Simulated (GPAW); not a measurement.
# Core-hole calculation of the O K edge in CSO (R3m)

Aim: the dependence of the O K near-edge features of CSO (R3m) on volume.

Main program and level: GPAW 26.7.0; X-ray absorption from dipole matrix elements to empty bands, plane-wave PAW LDA.

## Step 1: Set-up

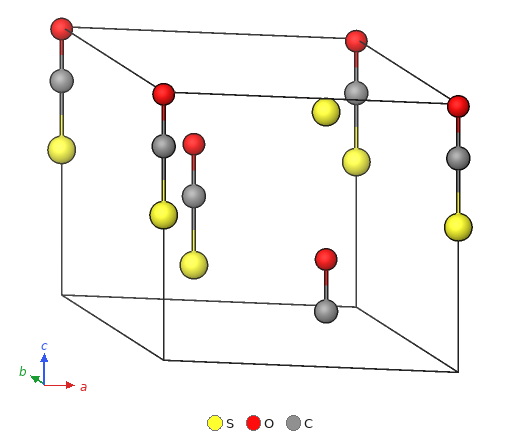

The cell as given, slightly off an axis (sulfur yellow, oxygen red, carbon grey). This picture shows the conventional cell, with its axes. Bonds to atoms that aren't drawn are left out. Some periodic images of atoms are drawn too.

## Step 2: Ground state of the crystal

The ground state comes first: it tells whether the system has a gap, which decides how the excited electron is treated.

File scf.py:

```python
import numpy as np
from ase import Atoms
from ase.parallel import parprint, paropen
from gpaw import GPAW, PW, FermiDirac, Mixer, MixerDif, setup_paths
from gpaw.test import gen
setup_paths.insert(0, '.')
gen('O', name='nch1s', xcname='LDA', corehole=(1, 0, 0), write_xml=True)
from gpaw.mpi import world
world.barrier()

atoms = Atoms('SOC',
    cell=[[3.29398903, 1.90178545, 2.02351958],
     [-3.29398903, 1.90178545, 2.02351958],
     [0, -3.8035709, 2.02351958]],
    scaled_positions=[[0.541004, 0.541004, 0.541004],
     [0.991493, 0.991493, 0.991493],
     [0.797703, 0.797703, 0.797703]],
    pbc=True)
atoms.calc = calc = GPAW(legacy_gpaw=True, mode=PW(500), xc='LDA', setups={1: 'nch1s'},
    kpts={'size': (6, 6, 6), 'gamma': True}, occupations=FermiDirac(0.05),
    charge=0, mixer=Mixer(0.1, 5, 50), maxiter=150,
    convergence={'density': 0.0001}, txt='scf.txt')
energy = atoms.get_potential_energy() + calc.get_reference_energy()
ef = calc.get_fermi_level()
out = dict(energy=energy, fermi=ef, forces=atoms.get_forces().tolist())
parprint(f'all-electron energy {energy:.4f} eV, Fermi level {ef:.4f} eV')
ev = np.array([[calc.get_eigenvalues(k, s) for k in range(len(calc.get_ibz_k_points()))] for s in range(calc.get_number_of_spins())])
out['homo'], out['lumo'], out['counts'] = ev[ev < ef].max(), ev[ev > ef].min(), sorted(set((ev < ef).sum((0, 2)).tolist()))
out['filled'] = (ev[:, 0] < ef).sum(1).tolist()
import json
with paropen('out.json', 'w') as f:
    json.dump(out, f)
```

The run is started by

```bash
OMP_NUM_THREADS=1 mpirun -n 2 gpaw python scf.py
```

Numbers of over 12 decimals in the logs are rounded to 6 here.

The program printed:

```text
Input parameters:
  convergence: {density: 0.0001}
  kpts: {gamma: True,
         size: (6, 6, 6)}
  maxiter: 150
  mixer: {backend: pulay,
          beta: 0.1,
          method: separate,
          nmaxold: 5,
          weight: 50}
  mode: {ecut: 500.0,
         name: pw}
  occupations: {fixmagmom: False,
                name: fermi-dirac,
                width: 0.05}
  setups: {1: nch1s}

Initialize ...

[... PAW data sets ...]

Reference energy: -13871.294550  # eV

Spin-paired calculation

[... convergence settings ...]
Symmetries present (total): 2
  [... symmetry matrices ...]

216 k-points: 6 x 6 x 6 Monkhorst-Pack grid + [1/12,1/12,1/12]
68 k-points in the irreducible part of the Brillouin zone
       k-points in crystal coordinates                weights
   0:     0.00000000    0.00000000    0.00000000          1/216
   1:     0.00000000    0.00000000    0.16666667          2/216
   2:     0.00000000    0.00000000    0.33333333          2/216
   3:     0.00000000    0.00000000    0.50000000          1/216
   4:     0.16666667   -0.16666667    0.00000000          2/216
   5:     0.16666667   -0.16666667    0.16666667          4/216
   6:     0.16666667   -0.16666667    0.33333333          4/216
   7:     0.16666667   -0.16666667    0.50000000          2/216
   8:     0.16666667    0.00000000   -0.33333333          4/216
   9:     0.16666667    0.00000000   -0.16666667          4/216
          ...
  67:     0.50000000    0.50000000    0.50000000          1/216

Wave functions: Plane wave expansion
  Cutoff energy: 500.000 eV
  Number of coefficients (min, max): 1909, 1948
  Pulay-stress correction: 0.000000 eV/Ang^3 (de/decut=0.000000)
  Using FFTW library
  Wavefunction extrapolation:
    Improved wavefunction reuse through dual PAW basis

Occupation numbers: Fermi-Dirac:
  width: 0.0500  # eV

Eigensolver
   Davidson(niter=2)

Densities:
  Coarse grid: 24*24*24 grid
  Fine grid: 48*48*48 grid
  Total Charge: 0.000000

Density mixing:
  Method: separate
  Backend: pulay
  Linear mixing parameter: 0.1
  old densities: 5
  Width of damping distribution: 1.1
  Damping of long wavelength oscillations: 50

[... Hamiltonian set-up ...]
Number of atoms: 3
Number of atomic orbitals: 12
Number of bands in calculation: 12
Number of valence electrons: 16
Bands to converge: occupied

... initialized

Initializing position-dependent things.

Density initialized from atomic densities
Creating initial wave functions:
  12 bands from LCAO basis set

       O

       C

       S

Atomic positions and initial magnetic moments

Positions:
   0 S     -0.000000    0.000000    3.284197    ( 0.0000,  0.0000,  0.0000)
   1 O      0.000000    0.000000    6.018916    ( 0.0000,  0.0000,  0.0000)
   2 C     -0.000000   -0.000000    4.842503    ( 0.0000,  0.0000,  0.0000)

Unit cell:
           periodic     x           y           z      points  spacing
  1. axis:    yes    3.293989    1.901785    2.023520    24     0.1732
  2. axis:    yes   -3.293989    1.901785    2.023520    24     0.1732
  3. axis:    yes    0.000000   -3.803571    2.023520    24     0.1732

  Lengths:   4.308339   4.308339   4.308339
  Angles:   99.735955  99.735955  99.735955

Effective grid spacing dv^(1/3) = 0.1765

iter:   1   -22.274823
iter:   2   -21.807033   -1.32  -0.97
iter:   3   -21.354867   -1.65  -1.06
iter:   4   -21.263860   -2.38  -1.26
iter:   5   -21.254139   -1.88  -1.46
iter:   6   -21.230710   -2.81  -1.75
iter:   7   -21.227584   -3.43  -2.22
iter:   8   -21.227304c  -4.39  -2.66
iter:   9   -21.227275c  -5.07  -2.90
iter:  10   -21.227268c  -5.84  -3.07
iter:  11   -21.227252c  -5.99  -3.16
iter:  12   -21.227254c  -6.44  -3.30
iter:  13   -21.227257c  -6.54  -3.43
iter:  14   -21.227256c  -6.91  -3.63
iter:  15   -21.227255c  -6.68  -3.82
iter:  16   -21.227255c  -7.87c -4.18c

Converged after 16 iterations.

Dipole moment: (0.000000, -0.000000, 3.664090) |e|*Ang

Energy contributions relative to reference atoms: (reference = -13871.294550)

Kinetic:        +19.224104
Potential:      -22.047388
External:        +0.000000
XC:             -18.483183
Entropy (-ST):   -0.000000
Local:           +0.079213
SIC:             +0.000000
--------------------------
Free energy:    -21.227255
Extrapolated:   -21.227255

Showing only first 2 kpts
 Kpt  Band  Eigenvalues  Occupancy
  0     6     -2.54532    2.00000
  0     7     -2.54532    2.00000
  0     8      2.46330    0.00000
  0     9      2.46330    0.00000

  1     6     -2.62810    2.00000
  1     7     -2.51048    2.00000
  1     8      2.49646    0.00000
  1     9      2.53076    0.00000

Fermi level: -0.76880

Gap: 4.791 eV
Transition (v -> c):
  (s=0, k=3, n=7, [0.00, 0.00, 0.50]) -> (s=0, k=9, n=8, [0.17, 0.00, -0.17])
Direct/indirect transitions are different
Direct gap: 4.935 eV
Transition at: (s=0, k=9, n=7, [0.17, 0.00, -0.17])

Forces in eV/Ang:
  0 S     0.00000    0.00000    0.10010
  1 O     0.00000   -0.00000   -1.10958
  2 C     0.00000   -0.00000    1.00770
Scalar-relativistic atomic LDA calculation for O (Oxygen, Z=8)
Core hole in 1s state (1s occupation: 2.0)
300 radial gridpoints.
|------------------------------------------------|
|------------------------------------------------|
[... the atom generator's iteration count ...]

Energy contributions:
-------------------------
Kinetic:      +74.266897
XC:            -7.772280
Potential:   -141.018865
-------------------------
Total:        -74.524248

state      eigenvalue         ekin         rmax
-----------------------------------------------
1s^2.0 :   -18.772897    28.821965        0.130
2s^2.0 :    -0.872866     3.204810        0.874
2p^4.0 :    -0.337925     2.553337        0.813
-----------------------------------------------
(units: Bohr and Hartree)

Generating PAW setup
Kinetic energy of the core from tauc = 57.689706
Cutoffs:
rc(s)=1.300
rc(p)=1.130
rc(d)=1.170
rc(vbar)=1.300
rc(comp)=1.260
rc(nct)=1.300

Kinetic energy of the core states: 57.643930
Charge: 0.0
Core electrons: 2.0
Valence electrons: 6.0
Pseudo-core charge: 0.000776
Shape function alpha=6.299
Pseudo-electron charge 5.666261
state    eigenvalue         norm
--------------------------------
2s(2) :    -0.872866     1.079797
*s    :     0.127134
2p(4) :    -0.337925     0.876472
*p    :     0.662075
*d    :     0.000000
--------------------------------

Diagonalizing with gridspacing h=0.050

state   all-electron     PAW
-------------------------------
2s:      -0.872866    -0.873954
2p:      -0.337925    -0.341740
*d:                    0.050276
*f:                    0.077289
-------------------------------
all-electron energy -13892.5218 eV, Fermi level -0.7688 eV
```

The job ended after 14 s (2 MPI ranks of Arm Neoverse V2, shared host; peak memory 0.19 GiB; 27 s of CPU time).

The mesh shows a gap of 4.79 eV, so the hole is first treated in a charged cell, without the excited electron.

## Step 3: Reference energy of the supercell

The photon energy needs a difference of total energies, so the cell and mesh of the coming hole run are first run without a hole.

scf.py, as its differences from that of step 2:

```diff
@@ -10,12 +10,15 @@
 
-atoms = Atoms('SOC',
-    cell=[[3.29398903, 1.90178545, 2.02351958],
-     [-3.29398903, 1.90178545, 2.02351958],
-     [0, -3.8035709, 2.02351958]],
-    scaled_positions=[[0.541004, 0.541004, 0.541004],
-     [0.991493, 0.991493, 0.991493],
-     [0.797703, 0.797703, 0.797703]],
+atoms = Atoms('S2O2C2',
+    cell=[[0, -3.8035709, -4.04703916],
+     [3.29398903, -1.90178545, 4.04703916],
+     [-3.29398903, -1.90178545, 4.04703916]],
+    scaled_positions=[[0.729498, 0.270502, 0.270502],
+     [0.229498, 0.770502, 0.770502],
+     [0.5042535, 0.4957465, 0.4957465],
+     [0.0042535, 0.9957465, 0.9957465],
+     [0.6011485, 0.3988515, 0.3988515],
+     [0.1011485, 0.8988515, 0.8988515]],
     pbc=True)
-atoms.calc = calc = GPAW(legacy_gpaw=True, mode=PW(500), xc='LDA', setups={1: 'nch1s'},
-    kpts={'size': (6, 6, 6), 'gamma': True}, occupations=FermiDirac(0.05),
+atoms.calc = calc = GPAW(legacy_gpaw=True, mode=PW(500), xc='LDA', setups={2: 'nch1s'},
+    kpts={'size': (4, 4, 4), 'gamma': True}, occupations=FermiDirac(0.02),
     charge=0, mixer=Mixer(0.1, 5, 50), maxiter=150,
```

The program printed:

```text
Input parameters:
  convergence: {density: 0.0001}
  kpts: {gamma: True,
         size: (4, 4, 4)}
  maxiter: 150
  mixer: {backend: pulay,
          beta: 0.1,
          method: separate,
          nmaxold: 5,
          weight: 50}
  mode: {ecut: 500.0,
         name: pw}
  occupations: {fixmagmom: False,
                name: fermi-dirac,
                width: 0.02}
  setups: {2: nch1s}

Initialize ...

[...]
2s(2) :    -0.872866     1.079797
*s    :     0.127134
2p(4) :    -0.337925     0.876472
*p    :     0.662075
*d    :     0.000000
--------------------------------

Diagonalizing with gridspacing h=0.050

state   all-electron     PAW
-------------------------------
2s:      -0.872866    -0.873954
2p:      -0.337925    -0.341740
*d:                    0.050276
*f:                    0.077289
-------------------------------
all-electron energy -27785.0462 eV, Fermi level -0.7716 eV
[key lines of the parts left out:]
Converged after 16 iterations.
Dipole moment: (0.000000, 0.000000, 10.846164) |e|*Ang
Free energy:    -42.457115
Fermi level: -0.77159
```

Elapsed: 20 s, on 2 MPI ranks; peak memory 0.23 GiB; 41 s of CPU time.

Reference energy: -27785.046 eV with the cores included.

(Continued in part 2 of 3.)

[Banner, clock and machine lines of the logs are left out without a mark of their own.]

[Logs are printed without paths, hosts, clocks, repeated set-up lines and the standing remarks that a program may print on its own settings, such as how far it seeks lower states.]

[Hosts, paths, dates, database ids (printed as entryN), source tags and the programs' standing remarks are cut or masked in the printed files.]

[Lists of maxima count a maximum above −3 eV only where it reaches 4 % of the highest in the window and stands out from its surroundings by 2 % of it (1.5 % where it reaches 55 %); shoulders and weaker maxima are passed over, and of the rest the first, up to two pre-edge ones and the few strongest are named.]
